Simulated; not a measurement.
# Native defects of BeH₂ and their charge

Native defects in BeH₂ (Ibam): an H vacancy (V_H(2)); an H vacancy (V_H(1)); Be on an H site (Be_H(2)); H on a Be site (H_Be(2)); H on a Be site (H_Be(1)); an H interstitial (H_i), placed in a void with 6 neighbours. All were run with PBEsol. Each line is the lowest formation energy of one defect, its slope the charge, its dots the transition levels.

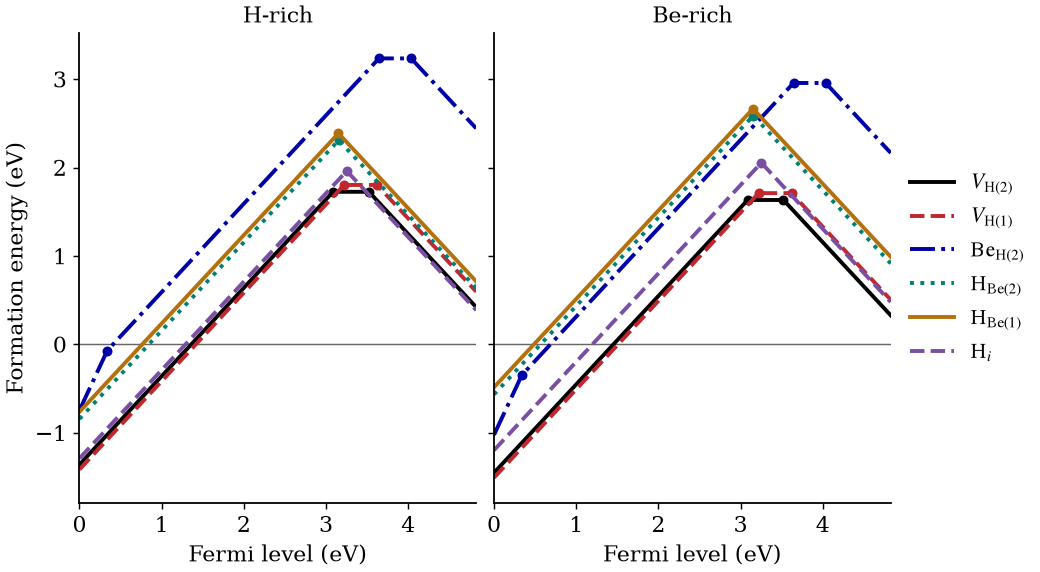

Under H-rich conditions the cheapest of these six at the valence edge is V_H(1) (+1, −1.42 eV) and at the conduction edge H_i (−1, 0.39 eV). Under Be-rich conditions the cheapest of these six at the valence edge is V_H(1) (+1, −1.51 eV) and at the conduction edge V_H(2) (−1, 0.33 eV).

| defect | charge states | transition levels above the valence edge (eV) |
| --- | --- | --- |
| V_H(2) | +1 to −1 | +1/0 at 3.09 and 0/−1 at 3.52 |
| V_H(1) | +1 to −1 | +1/0 at 3.22 and 0/−1 at 3.62 |
| Be_H(2) | +2 to −1 | +2/+1 at 0.34, +1/0 at 3.64 and 0/−1 at 4.04 |
| H_Be(2) | +2 to −1 | +1/−1 at 3.15 |
| H_Be(1) | +2 to −1 | +1/−1 at 3.15 |
| H_i | +1 to −1 | +1/−1 at 3.25 |

Charged states carry finite-size corrections of up to 1.91 eV. Where a line runs below zero the crystal would take up the defect until the Fermi level has moved. PBEsol gives a gap of 4.83 eV, probably less than the measured one, and it can misplace deep levels by an eV or more. Whether BeH₂ takes this structure at room conditions isn't tested here. Compounds other than the host aren't considered in these limits.

Values given without a source come from calculations.

Wall times in the study that this comes from, which may hold more runs than are used here, on shared hosts:

| run | level | formula | atoms | charge | k-mesh | cutoff | hardware | runs | wall time |
| --- | --- | --- | --- | --- | --- | --- | --- | --- | --- |
| relaxation of atoms | PBEsol | various | 71 to 72 | -1 to +1 | 1×1×1 | 420 eV | 4 threads of Arm Neoverse V1 | 9 | 6.3 to 86 s each |
| relaxation of atoms | PBEsol, spin-polarised | Be24H47; Be25H47; Be23H49 | 71 to 72 | -2 to +2 | 1×1×1 | 420 eV | 4 threads of Arm Neoverse V1 | 7 | 33 s to 2.9 min each |
| SCF and bands | PBEsol | BeH2 | 18 | 0 | 8×8×8 | 420 eV | 4 threads of Arm Neoverse V1 | 6 | 31 to 33 s each |
| SCF, from a saved state | PBEsol | Be24H47; Be25H47; Be23H49 | 71 to 72 | -1 to +1 | 2×2×2 | 420 eV | 4 threads of Arm Neoverse V1 | 6 | 15 to 18 s each |
| SCF, from a saved state | PBEsol, spin-polarised | Be24H47; Be25H47; Be23H49 | 71 to 72 | 0 | 2×2×2 | 420 eV | 4 threads of Arm Neoverse V1 | 10 | 32 to 37 s each |
| SCF and fields at the nuclei, from a saved state | PBEsol, spin-polarised | Be24H47; Be25H47; Be23H49 | 71 to 72 | -2 to +2 | 2×2×2 | 420 eV | 4 threads of Arm Neoverse V1 | 7 | 35 to 47 s each |
| SCF | PBEsol | BeH2 | 72 | 0 | 2×2×2 | 420 eV | 4 threads of Arm Neoverse V1 | 3 | 11 to 12 s each |
| place-levels (post-processing) | PBEsol | Be24H47; Be25H47; Be23H49 | 71 to 72 | 0 | – | – | 4 threads of Arm Neoverse V1 | 3 | 0.39 to 0.71 s each |
| relaxation of atoms | PBEsol | Be24H47; BeH2 | 71 to 72 | -1 to +1 | 1×1×1 | 420 eV | 4 threads of Intel Xeon 6975P-C (Granite Rapids) | 3 | 5.1 to 20 s each |
| relaxation of atoms | PBEsol, spin-polarised | Be24H47 | 71 | 0 | 1×1×1 | 420 eV | 4 threads of Intel Xeon 6975P-C (Granite Rapids) | 1 | 21 s |
| SCF and bands | PBEsol | BeH2 | 18 | 0 | 8×8×8 | 420 eV | 4 threads of Intel Xeon 6975P-C (Granite Rapids) | 2 | 22 s each |
| SCF, from a saved state | PBEsol | Be24H47 | 71 | -1 to +1 | 2×2×2 | 420 eV | 4 threads of Intel Xeon 6975P-C (Granite Rapids) | 2 | 10 to 11 s each |
| SCF, from a saved state | PBEsol, spin-polarised | Be24H47 | 71 | 0 | 2×2×2 | 420 eV | 4 threads of Intel Xeon 6975P-C (Granite Rapids) | 2 | 19 to 21 s each |
| SCF and fields at the nuclei, from a saved state | PBEsol, spin-polarised | Be24H47 | 71 | 0 | 2×2×2 | 420 eV | 4 threads of Intel Xeon 6975P-C (Granite Rapids) | 1 | 25 s |
| SCF | PBEsol | BeH2 | 72 | 0 | 2×2×2 | 420 eV | 4 threads of Intel Xeon 6975P-C (Granite Rapids) | 1 | 7.7 s |
| place-levels (post-processing) | PBEsol | Be24H47 | 71 | 0 | – | – | 4 threads of Intel Xeon 6975P-C (Granite Rapids) | 1 | 0.32 s |
| relaxation of atoms | PBEsol, spin-polarised | Be23H49 | 72 | -2 to +2 | 1×1×1 | 420 eV | 4 threads of Intel Xeon Platinum 8259CL at 2.50GHz (Skylake/Cascade Lake) | 3 | 93 s to 3.5 min each |
| relaxation of atoms | PBEsol | Be23H49; BeH2 | 72 | -1 to +1 | 1×1×1 | 420 eV | 4 threads of Intel Xeon Platinum 8259CL at 2.50GHz (Skylake/Cascade Lake) | 3 | 8.2 s to 1.8 min each |
| SCF and bands | PBEsol | BeH2 | 18 | 0 | 8×8×8 | 420 eV | 4 threads of Intel Xeon Platinum 8259CL at 2.50GHz (Skylake/Cascade Lake) | 2 | 39 to 45 s each |
| SCF and fields at the nuclei, from a saved state | PBEsol, spin-polarised | Be23H49 | 72 | -2 to +2 | 2×2×2 | 420 eV | 4 threads of Intel Xeon Platinum 8259CL at 2.50GHz (Skylake/Cascade Lake) | 3 | 38 to 45 s each |
| SCF, from a saved state | PBEsol, spin-polarised | Be23H49 | 72 | 0 | 2×2×2 | 420 eV | 4 threads of Intel Xeon Platinum 8259CL at 2.50GHz (Skylake/Cascade Lake) | 4 | 31 to 37 s each |
| SCF, from a saved state | PBEsol | Be23H49 | 72 | -1 to +1 | 2×2×2 | 420 eV | 4 threads of Intel Xeon Platinum 8259CL at 2.50GHz (Skylake/Cascade Lake) | 2 | 14 to 17 s each |
| SCF | PBEsol | BeH2 | 72 | 0 | 2×2×2 | 420 eV | 4 threads of Intel Xeon Platinum 8259CL at 2.50GHz (Skylake/Cascade Lake) | 1 | 12 s |
| place-levels (post-processing) | PBEsol | Be23H49 | 72 | 0 | – | – | 4 threads of Intel Xeon Platinum 8259CL at 2.50GHz (Skylake/Cascade Lake) | 1 | 1.1 s |
| relaxation of atoms | PBEsol | Be24H49; BeH2 | 72 to 73 | -1 to +1 | 1×1×1 | 420 eV | 4 threads of Arm Neoverse V2 | 3 | 5.7 to 48 s each |
| relaxation of atoms | PBEsol, spin-polarised | Be24H49 | 73 | 0 | 1×1×1 | 420 eV | 4 threads of Arm Neoverse V2 | 1 | 79 s |
| SCF and bands | PBEsol | BeH2 | 18 | 0 | 8×8×8 | 420 eV | 4 threads of Arm Neoverse V2 | 2 | 29 to 30 s each |
| SCF, from a saved state | PBEsol | Be24H49 | 73 | -1 to +1 | 2×2×2 | 420 eV | 4 threads of Arm Neoverse V2 | 2 | 15 s each |
| SCF, from a saved state | PBEsol, spin-polarised | Be24H49 | 73 | 0 | 2×2×2 | 420 eV | 4 threads of Arm Neoverse V2 | 2 | 29 to 34 s each |
| SCF and fields at the nuclei, from a saved state | PBEsol, spin-polarised | Be24H49 | 73 | 0 | 2×2×2 | 420 eV | 4 threads of Arm Neoverse V2 | 1 | 32 s |
| SCF | PBEsol | BeH2 | 72 | 0 | 2×2×2 | 420 eV | 4 threads of Arm Neoverse V2 | 1 | 10 s |
| place-levels (post-processing) | PBEsol | Be24H49 | 73 | 0 | – | – | 4 threads of Arm Neoverse V2 | 1 | 0.34 s |

Each time is that of one step. Some steps read the files of earlier runs, which need not all be listed here.
